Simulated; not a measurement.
# AlNH (doublet): trial inputs and their diagnosis at distance Al1–N2 = 2.075 Å

2 inputs are run for AlNH (doublet) as typed; the log has to tell whether the result can be used and what must change.

Method: the settings change from run to run; program: unnamed code, Gaussian basis.

23 further runs of the same task are left out: 2 for a known fault of the program, 17 that didn't finish, 4 set aside as unsound or not needed.

### Step 1. The geometry

The geometry derives from a PBE0/def2-TZVP stationary point (not a proven minimum). One bond is set to the value named and the two fragments are kept rigid.

3 atoms, charge 0, spin multiplicity 2.

Atoms are counted from 1 here; the program's logs count them from 0.

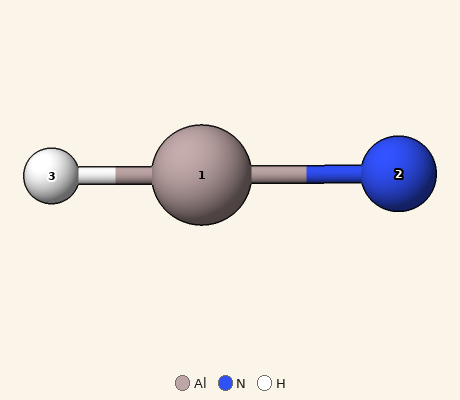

The geometry (aluminium light grey, nitrogen blue, hydrogen white); atoms are numbered from 1 in the order of the file.

Geometry (Å):

```xyz
3

Al    0.0000    0.0000    0.1650
N     0.0000    0.0000   -1.9100
H     0.0000    0.0000    1.7451
```

### Step 2. Input 1

The input, in.yaml:

```yaml
crystal:
  periodic: [false, false, false]
  atoms:
    - {symbol: Al, position_ang: [0.000000, 0.000000, 0.164968]}
    - {symbol: N, position_ang: [0.000000, 0.000000, -1.910032]}
    - {symbol: H, position_ang: [0.000000, 0.000000, 1.745063]}
basis:
  gaussian: {orbitals: cc-pVDZ}
magnetization: {spin_polarized: false, initial_magnetization: 1}
correlation: {method: mp2, frozen_orbitals: {Al: 9}}
```

The run is started by

```
$ dft run in.yaml --threads 1 --pin off --events-out ev --progress --plain --max-ram 2393MiB
```

Output:

```text
Functional definition: HF
  name "HF"
  cite "Fock, Z. Phys. 61, 126 (1930) doi:10.1007/BF01340294"
  parent pbe
  exchange = exact_x
  correlation = 0
Error: "frozen_orbitals" has no count for N
```

Wall time 0.03 s (1 thread of Arm Neoverse V1, shared host).

What is wrong: The run was refused. The frozen-orbital counts are incomplete or too large. Fix: leave frozen_orbitals out, or give each element a count that its core has.

### Step 3. Input 2

The input, in.yaml:

```yaml
crystal:
  periodic: [false, false, false]
  atoms:
    - {symbol: Al, position_ang: [0.000000, 0.000000, 0.164968]}
    - {symbol: N, position_ang: [0.000000, 0.000000, -1.910032]}
    - {symbol: H, position_ang: [0.000000, 0.000000, 1.745063]}
basis:
  gaussian: {orbitals: def2-mTZVP, fitting: {mean_field: def2-universal-jkfit}}
correlation: {method: fic_mrcisd_q, electrons: outside_noble_gas, active_space: {window: {electrons: 3, orbitals: 3}}}
magnetization: {spin_polarized: true, initial_magnetization: 1}
```

Same command.

Output:

```text
Error: invalid value for `correlation.active_space`: it starts from restricted Hartree–Fock orbitals; set hamiltonian.xc: hf without magnetization.spin_polarized
```

Run time: 0.03 s. Hardware: 1 thread of Arm Neoverse V1, shared host.

Diagnosis: The run was refused. An active space is asked on unrestricted orbitals. To mend it, drop spin_polarized: true.

### Step 4. How the runs ended

```
input                     level    ended                                                  cause    time
    1       MP2 on ROHF/cc-pVDZ  refused  the frozen-orbital counts are incomplete or too large  0.03 s
    2  MRCISD+Q(3,3)/def2-mTZVP  refused      an active space is asked on unrestricted orbitals  0.03 s
```

2 refused.
